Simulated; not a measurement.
**Al₂FH₃OSi: trial inputs and their diagnosis**

3 inputs were typed for Al₂FH₃OSi. Each is run as it stands; the log then has to tell whether the result can be used.

Method: the settings change from run to run; program: unnamed code, Gaussian basis.

### 1 The molecule

An earlier PBE0-D4 in a triple-zeta def2 set relaxation fixed the geometry.

SMILES `O[SiH]1[AlH][Al]1[F]`, 8 atoms, charge 0, spin multiplicity 1.

Atoms are counted from 1 here; the program's logs count them from 0.

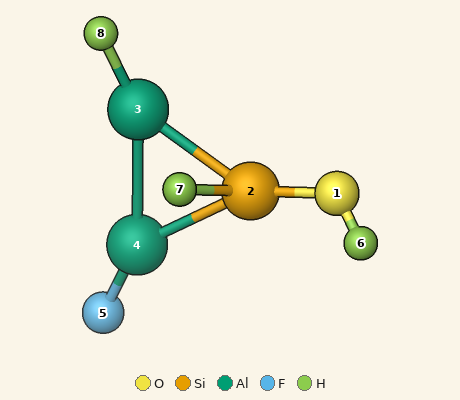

The structure; oxygen yellow, silicon amber, aluminium teal, fluorine blue, hydrogen green; atoms are numbered from 1 in the order of the file.

### 2 Try 1

The input, in.yaml:

```yaml
crystal:
  periodic: [false, false, false]
  atoms:
    - {symbol: O, position_ang: [0.072419, 0.685545, 1.553181]}
    - {symbol: Si, position_ang: [-0.139995, 0.257132, 0.419359]}
    - {symbol: Al, position_ang: [-0.244262, -1.000381, -0.308543]}
    - {symbol: Al, position_ang: [-0.198146, 0.381265, -1.007121]}
    - {symbol: F, position_ang: [-0.400560, 0.910529, -1.790044]}
    - {symbol: H, position_ang: [0.350065, 1.299943, 1.615405]}
    - {symbol: H, position_ang: [0.626970, -0.331871, 0.054021]}
    - {symbol: H, position_ang: [-0.101645, -1.945725, -0.161100]}
basis:
  gaussian: {orbitals: def2-mTZVPP, point_charges: [{charge: 1.00, position_ang: [5.810, -0.895, -0.511]}]}
hamiltonian: {xc: {name: r2SCAN}}
accuracy: high
```

Started as:

```bash
dft run in.yaml --threads 2 --pin off --events-out ev --progress --plain --max-ram 4352MiB
```

The program printed:

```text
Functional definition: r2SCAN
  name "r2SCAN"
  cite "Furness, Kaplan, Ning, Perdew & Sun, J. Phys. Chem. Lett. 11, 8208 (2020) doi:10.1021/acs.jpclett.0c02405"
  cite "Furness, Kaplan, Ning, Perdew & Sun, J. Phys. Chem. Lett. 11, 9248 (2020) doi:10.1021/acs.jpclett.0c03077"
  parent r2scan
  parameter k0 = 0.174
  parameter k1 = 0.065
  parameter a1 = 4.9479
  exchange = r2scan_x(k0 = k0, k1 = k1, a1 = a1)
  correlation = r2scan_c
2518 factors; integrals over basis functions are off by at most 3.9e-9 eV
mean field evaluation 1: about -25765.7198 eV, gradient 1.2e2 eV
mean field evaluation 2: about -25714.1305 eV, gradient 2.0e2 eV
mean field evaluation 4: about -25789.2424 eV, gradient 1.5e1 eV
mean field evaluation 8: about -25789.8433 eV, gradient 3.9e-1 eV
mean field evaluation 16: about -25789.8437 eV, gradient 1.1e-4 eV
mean field -25789.84366183 eV, -947.7592735885 hartree, gradient 6.8e-8 eV, S^2 0.000000; 0 other end points of the search recorded, 0 dependent functions left out
reference -25789.84366270 eV, -947.7592736204 hartree; 30, 30 occupied and 104, 104 virtual orbitals, 2518 factors
Total energy: -25789.84366270 eV, -947.7592736204 hartree
```

Wall time 15 s (2 threads of Arm Neoverse V1, shared host); peak memory 0.49 GiB.

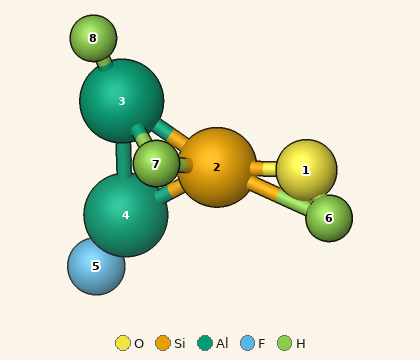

The geometry of this input.

What is wrong: It ended without an error, which proves nothing about the input. The geometry is squeezed well below its size. The shortest distance is 0.68 Å (O1–H6), against 0.96 Å in the relaxed molecule. Its energy is no property of the relaxed molecule. Fix: use the relaxed coordinates, and remove the point charge.

### 3 Try 2

The input, in.yaml:

```yaml
crystal:
  periodic: [false, false, false]
  atoms:
    - {symbol: O, position_ang: [0.120698, 0.979350, 2.218830]}
    - {symbol: Si, position_ang: [-0.199993, 0.428553, 0.698931]}
    - {symbol: Al, position_ang: [-0.348946, -1.667302, -0.440776]}
    - {symbol: Al, position_ang: [-0.283066, 0.544665, -1.678535]}
    - {symbol: F, position_ang: [-0.572229, 1.517549, -2.983406]}
    - {symbol: H, position_ang: [0.500093, 1.857061, 2.307721]}
    - {symbol: H, position_ang: [1.044950, -0.474101, 0.090034]}
    - {symbol: H, position_ang: [-0.169408, -3.242875, -0.268499]}
basis:
  gaussian: {orbitals: def2-TZVP}
magnetization: {spin_polarized: true, initial_magnetization: 6}
hamiltonian: {xc: {name: r2SCAN50}, dispersion: d3bj}
```

The command is unchanged.

The program printed:

```text
Warning: the engine holds no damping parameters fitted to this dispersion correction and functional, so the run takes those fitted to r2scan50 beside the three-body term, which d3bj leaves out (hamiltonian.dispersion, under Limitations)
Functional definition: r2SCAN50
  name "r2SCAN50"
  cite "Bursch, Neugebauer, Ehlert & Grimme, J. Chem. Phys. 156, 134105 (2022) doi:10.1063/5.0086040"
  cite "Furness, Kaplan, Ning, Perdew & Sun, J. Phys. Chem. Lett. 11, 8208 (2020) doi:10.1021/acs.jpclett.0c02405"
  cite "Furness, Kaplan, Ning, Perdew & Sun, J. Phys. Chem. Lett. 11, 9248 (2020) doi:10.1021/acs.jpclett.0c03077"
  parent r2scan
  parameter a = 0.5
  parameter k0 = 0.174
  parameter k1 = 0.065
  parameter a1 = 4.9479
  exchange = (1 - a)*r2scan_x(k0 = k0, k1 = k1, a1 = a1) + a*exact_x
  correlation = r2scan_c
1346 factors; their error is unknown
mean field evaluation 1: about -25865.6165 eV, gradient 3.7e1 eV
mean field evaluation 2: about -25856.8110 eV, gradient 6.0e1 eV
mean field evaluation 4: about -25871.2081 eV, gradient 4.4e0 eV
mean field evaluation 8: about -25871.6109 eV, gradient 3.3e-1 eV
mean field evaluation 16: about -25871.7938 eV, gradient 2.0e-2 eV
mean field evaluation 32: about -25871.7939 eV, gradient 5.7e-5 eV
mean field -25871.79390948 eV, -950.7708896416 hartree, gradient 3.2e-5 eV, S^2 12.009334; 6 other end points of the search recorded, 0 dependent functions left out
reference -25871.79392126 eV, -950.7708900746 hartree; 33, 27 occupied and 158, 164 virtual orbitals, 1346 factors
Total energy: -25871.86367737 eV, -950.7734535642 hartree
```

It took 30 s on 2 threads of Arm Neoverse V1, shared host; peak memory 0.7 GiB.

Diagnosis: The run converged, but a converged run isn't a right one. The spin is set far too high for this molecule. It asks for 6 unpaired electrons; the ground state has 0. Its energy belongs to an excited spin state, not the ground state. To mend it, set initial_magnetization back to that of the ground state.

### 4 Try 3

The input, in.yaml:

```yaml
crystal:
  periodic: [true, true, true]
  atoms:
    - {symbol: O, position_ang: [0.113536, 0.949935, 2.210650]}
    - {symbol: Si, position_ang: [-0.199528, 0.432984, 0.707918]}
    - {symbol: Al, position_ang: [-0.312376, -1.659727, -0.470599]}
    - {symbol: Al, position_ang: [-0.296398, 0.585631, -1.679046]}
    - {symbol: F, position_ang: [-0.591241, 1.523557, -2.998736]}
    - {symbol: H, position_ang: [0.543272, 1.902892, 2.298688]}
    - {symbol: H, position_ang: [1.012899, -0.496209, 0.102882]}
    - {symbol: H, position_ang: [-0.147498, -3.208084, -0.242624]}
basis:
  gaussian: {orbitals: def2-mTZVPP}
total_charge: 1
magnetization: {spin_polarized: true, initial_magnetization: 1}
hamiltonian: {xc: {name: r2SCAN50}}
output: {forces: true}
```

The command is unchanged.

The program printed:

```text
Error: YAML parse error: error: line 2 column 3: crystal: missing field `lattice` (a structure is typed as `lattice` and `atoms`, a molecule's as `atoms` in Å alone, or read from a run's directory, `checkpoint`)
 --> <input>:2:3
  |
1 | crystal:
2 |   periodic: [true, true, true]
  |   ^ crystal: missing field `lattice` (a structure is typed as `lattice` and `atoms`, a molecule's as `atoms` in Å alone, or read from a run's directory, `checkpoint`)
3 |   atoms:
4 |     - {symbol: O, position_ang: [0.113536, 0.949935, 2.210650]}
  |
```

It took 0.05 s on 2 threads of Arm Neoverse V1, shared host.

What is wrong: The program refused the input. The molecule is marked periodic without a cell. It also asks for charge 1 and multiplicity 2, another species or state than the molecule above. Its coordinates are also moved off the relaxed structure. Fix: set periodic to false, or give a lattice, and set charge and spin to those of the species named.

### 5 Summary

```csv
try,level,ended,cause,time
1,r2SCAN/def2-mTZVPP,converged,the geometry is squeezed well below its size,15 s
2,r2SCAN50/def2-TZVP,converged,the spin is set far too high for this molecule,30 s
3,r2SCAN50/def2-mTZVPP,refused,the molecule is marked periodic without a cell,0.05 s
```

In words: 2 converged, 1 refused. A refusal costs next to no computing time. The dangerous case is the input that converges on a wrong geometry, charge, spin, basis or grid: often only a look at the input shows it.
